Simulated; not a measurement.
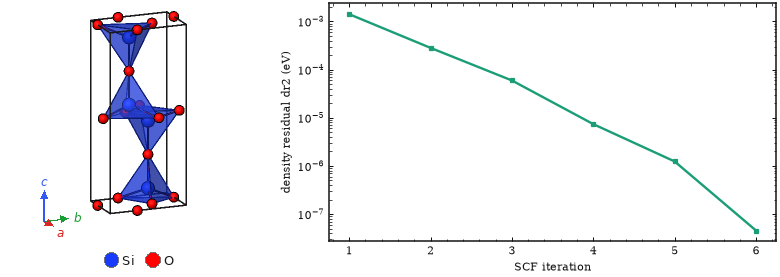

Beside the plot: the structure in its conventional cell.

The plot shows the SCF iterations of a calculation: density residual dr2. The starting density is a sum of atomic densities corrected by a trained network.

SiO₂ (12 atoms in the cell), run with an electronic-structure code.

```
crystal:
  lattice:
    - [4.7328911442, 0.0, 0.0]
    - [-2.3664455721, 4.0988039642, 0.0]
    - [0.0, 0.0, 8.5417540719]
  atoms:
    - { symbol: Si, position: [0.6666666667, 0.3333333333, 0.9364995101] }
    - { symbol: Si, position: [0.6666666667, 0.3333333333, 0.5635004899] }
    - { symbol: Si, position: [0.3333333333, 0.6666666667, 0.0635004899] }
    - { symbol: Si, position: [0.3333333333, 0.6666666667, 0.4364995101] }
    - { symbol: O, position: [0.0, 0.3582917027, 0.0] }
    - { symbol: O, position: [0.3582917027, 0.3582917027, 0.5] }
    - { symbol: O, position: [0.6417082973, 0.0, 0.5] }
    - { symbol: O, position: [0.6417082973, 0.6417082973, 0.0] }
    - { symbol: O, position: [0.0, 0.6417082973, 0.5] }
    - { symbol: O, position: [0.6666666667, 0.3333333333, 0.75] }
    - { symbol: O, position: [0.3333333333, 0.6666666667, 0.25] }
    - { symbol: O, position: [0.3582917027, 0.0, 0.0] }
basis:
  ecutwfc: 420
kpoints:
  mp_grid: { grid: [6, 5, 5] }
hamiltonian:
  xc: pbe
scf:
  occupations: { method: gaussian, width: 0.02 }
  max_iter: 100
output:
  forces: true
  eigenvalues: true
  stress: true
```

Launched with:
```bash
dft run input.yaml --threads 2 --pin off --max-ram 5120MiB --backend cpu --events-out ev --progress --plain --runs-dir out
```

**How did this run end?**

It converged, after 6 iterations. The residual falls at every step.

**Read the residual at the first and at the last step drawn.**

It starts near 10⁻³ and ends near 5 × 10⁻⁸ eV.

**Is anything amiss with this input?**

The input holds an odd setting (a mesh that breaks the symmetry). The SCF closed; whether the result suffers can't be told from this run alone.

Time and hardware: the run behind this (12 atoms in its input) needed 13 s (wall time) on 2 threads of Arm Neoverse V2, with a peak memory of 0.51 GiB. The host was shared, and the program was a development build.
